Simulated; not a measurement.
## Run report: Ba, single-point calculation

The run: single-point calculation of Ba (I4/mmm, 1 atom in the cell). Method and program: DFT PBEsol, scalar-relativistic, plane waves, PAW, no spin polarisation.

The structure derives from an entry of the Crystallography Open Database. It belongs to a series of runs on one base structure; here: strain -0.015 along x and y, -0.030 along z, atoms carried along. Figures and captions count atoms from 1; the log counts them from 0 in places.

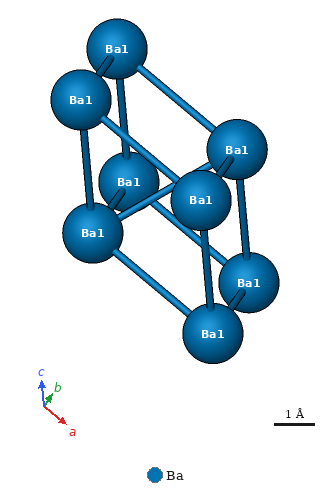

Fig. 1: The structure (ball-and-stick view of the cell of the calculation, seen slightly off an axis; atoms are numbered from 1 in the order of the input). An atom can appear more than once, as a periodic image. Near neighbours in the periodic cell (some may lie outside the picture): Ba has 8 Ba at 4.24 Å.

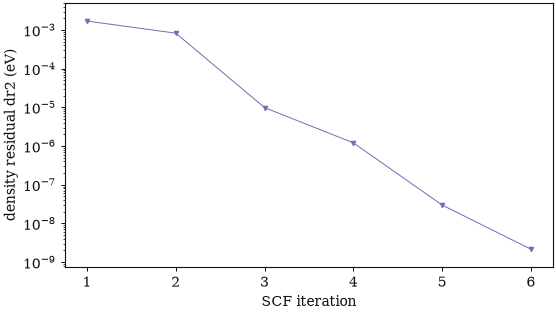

Fig. 2: Convergence of the self-consistent field: density residual dr2 against the SCF iteration. The residual falls at every step.

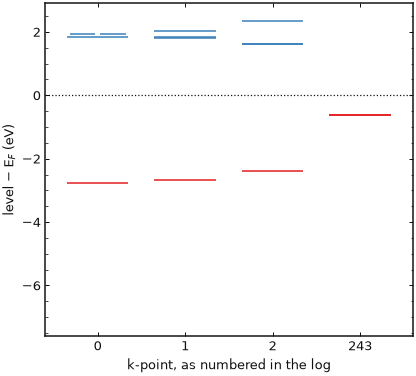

Fig. 3: Kohn–Sham levels near the Fermi level (dotted) at the few k-points that the log prints; levels within 0.02 eV of each other stand side by side. The system is metallic on the full mesh.

The input and output of the run follow.

**Input file**
```yaml
crystal:
  lattice:
    - [-2.4625, 2.4625, 2.425]
    - [2.4625, -2.4625, 2.425]
    - [2.4625, 2.4625, -2.425]
  atoms:
    - { symbol: Ba, position: [0.0, 0.0, 0.0] }
basis:
  ecutwfc: 420
kpoints:
  mp_grid: { grid: [14, 14, 14] }
hamiltonian:
  xc: pbesol
scf:
  occupations: { method: gaussian, width: 0.15 }
output:
  forces: true
  stress: true
  eigenvalues: true
```

Command:
```bash
dft run input.yaml --threads 1 --pin off --max-ram 2560MiB --backend cpu --events-out ev --progress --plain --runs-dir out
```

**What the program printed**
```
Engine: dft, aarch64-unknown-linux-gnu
Pseudopotentials: kind: paw
Pseudopotential: Ba, paw, valence charge 10, recommended cutoff 420 eV (normal), Ba.paw
Functional definition: PBEsol
  exchange = pbesol_x
  correlation = pbesol_c
Crystal: 1 atoms, lattice volume = 58.820 Å³
Basis set: ecut = 420 eV, 1149 PW (Γ), exchange–correlation on 60×60×60 points (8 copies of the dense FFT grid, shifted against one another)
Bands: 9, of which v1, the nominal top of the filled ones, is band 5 counted from 1 (4 counted from 0)
Symmetry: 16 space group operations
Space group: I4/mmm (ITA 139), of the structure as read, at distance tolerance 3.9e-5 Å
k-points: 244 of 2744
Non-local potential: Ba, projectors of the file, l = 0: 3, l = 1: 2, l = 2: 2, l = 3: 2
PAW form: soft (Blöchl's): semilocal exchange-correlation on the pseudo side does not see the compensation charge
PAW frozen core: Ba, regenerated for the run's functional, and the local potential with it (the file was generated under x = pbe(κ = 0.804, μ = 0.2195149727645171), c = pbe(β = 0.06672455060314922))
PAW one-centre angular grid: Ba, 194 points (default); XC on 64 Gauss nodes
Initial density: superposition of atomic densities (neutral atoms: chi_scale 0, normalization atom), corrected by the library's trained network
Initial wavefunctions: pseudopotential atomic-orbital guess
Functional: x = pbesol(κ = 0.804, μ = 0.12345679012345678), c = pbesol(β = 0.046)
SCF iter   1: F=—  HF=-5862.616115 eV  |F-HF|=—  |Δ(HF+E_count)|=         —  Δρ=1.77e-3  dr2=1.70e-3  ethr=1.77e-3  ⟨swp⟩=7.4  Hψ=21214  notcnv=0
preconditioner: auto → Kerker (q_TF=auto, 2.031 Å⁻¹)  [metal: Δε(μ)=0.011 eV  Ē_g=2.891 eV  σ=0.150 eV  W_gap=0.04  n_scr=12 (ndim 8)  ℏωp=6.8 eV  f_vac=0.000  D(μ)=1.21/eV (n_scr^D=12)]
SCF iter   2: F=—  HF=-5862.616285 eV  |F-HF|=—  |Δ(HF+E_count)|=   1.70e-4  Δρ=1.13e-3  dr2=8.27e-4  ethr=1.70e-5  ⟨swp⟩=2.1  Hψ=4878  notcnv=0
SCF iter   3: F=—  HF=-5862.616304 eV  |F-HF|=—  |Δ(HF+E_count)|=   1.99e-5  Δρ=1.36e-4  dr2=9.86e-6  ethr=8.27e-6  ⟨swp⟩=2.2  Hψ=2625  notcnv=0
SCF iter   4: F=—  HF=-5862.616312 eV  |F-HF|=—  |Δ(HF+E_count)|=   7.55e-6  Δρ=6.08e-5  dr2=1.21e-6  ethr=9.86e-8  ⟨swp⟩=2.7  Hψ=3812  notcnv=0
iter 5 did not close the SCF: its close was put off for the readings that it lacked (scf_convergence_deferred on its scf_iter line)
SCF iter   5: F=-5862.616313 eV  HF=-5862.616313 eV  |F-HF|=2.32e-8  |Δ(HF+E_count)|=   1.45e-6  Δρ=7.14e-6  dr2=2.99e-8  ethr=1.21e-8  ⟨swp⟩=2.7  Hψ=3090  notcnv=0
SCF iter   6: F=-5862.616313 eV  HF=-5862.616313 eV  |F-HF|=8.19e-10  |Δ(HF+E_count)|=   2.52e-8  Δρ=1.65e-6  dr2=2.16e-9  ethr=2.99e-10  ⟨swp⟩=3.3  Hψ=9315  notcnv=0
the search or the solves at the SCF's close seem to have found levels that the self-consistency loop had missed (the run counts 1). By its estimate they hold under 1e-12 electrons; where the run keeps them, the occupations were computed again with them
SCF 1 converged in 6 iterations: F = -5862.616313 eV  dr2 = 2.16e-9
  greatest PAW one-centre occupation: 0.960 electrons in one spin orbital (limit 2), on the Ba atom at site 0 (counted from 0), in its partial waves of l = 0
SCF converged after 6 iterations
Free energy (F): -5862.616313 eV
Harris-Foulkes:  -5862.616313 eV  (|F-HF|=8.19e-10)
Internal energy: -5862.602739 eV  (E = F + TS)
E sigma→0 (E₀):  -5862.609526 eV
Entropy (-TS):   -0.013575 eV (-13.575 meV/atom)
Fermi energy:    6.238276 eV
--- Per-component energies (eV) ---
  E_band       = -79.551079
  E_kinetic    = 166.818092
  E_local      = -360.791843  (includes V_loc(G=0)·N_el)
  E_nonlocal   = 58.533406
  E_hartree    = 113.210248
  E_xc         = -165.270628
  E_vxc        = -133.537385  (∫ρ·V_xc dr)
  E_paw        = -5140.510619  (= ΣΔE_a)
  E_vpaw       = -36.994262  (= ΣTr[D̂ρ^β])
  E_aug_tail   = -0.000002  (compensation charges beyond the density's cutoff)
  E_ewald      = -534.742825
  E_core_change = 0.151433  (= ΣΔE_core)
  E_smearing   = -0.013575  (= −TS)
  E_closure    = 0.000000  (closes the sum)
  Σ components = -5862.616313   (vs F -5862.616313, Δ=0.00e0)
--- Forces (eV/Å), atoms counted from 1 ---
  atom   1  Ba     0.00000000     0.00000000     0.00000000
  max |Σ_I F_I| component: 1.05e-31 eV/Å
--- Stress (GPa, compression-positive) ---
       -0.135007       0.000000       0.000000
        0.000000      -0.135007      -0.000000
        0.000000       0.000000      -0.051541
  P = ⅓ Tr σ = -0.1072 GPa (-1.072 kbar)
--- Band table (eV; the first three rows and the last of 244) ---
  k-point 0: bands = ["-22.4872", "-7.3689", "-7.3689", "-7.3683", "3.4574", "8.0807", "8.1812", "8.1812", "9.6024"]
  k-point 1: bands = ["-22.4843", "-7.4003", "-7.3775", "-7.3690", "3.5609", "8.0350", "8.0918", "8.2801", "9.4166"]
  k-point 2: bands = ["-22.4763", "-7.4865", "-7.4030", "-7.3690", "3.8544", "7.8477", "7.8707", "8.5725", "9.2045"]
  k-point 243: bands = ["-22.3853", "-7.7731", "-7.7731", "-7.7552", "5.6068", "5.6330", "10.4741", "10.4741", "10.5972"]
```

**Summary**

- outcome: converged
- space group (tolerance 0.01 Å): I4/mmm (139)
- electrons treated: 10
- free energy: −5862.6163 eV
- Fermi energy: 6.238 eV
- gap on the k-point mesh: none (metallic)
- pressure: −0.11 GPa
- largest force (length of the vector): under 0.001 eV/Å
- hardware: 1 thread of Arm Neoverse V2, 24 GiB of memory available, shared host
- wall time: 7.8 s
- peak memory: 0.41 GiB
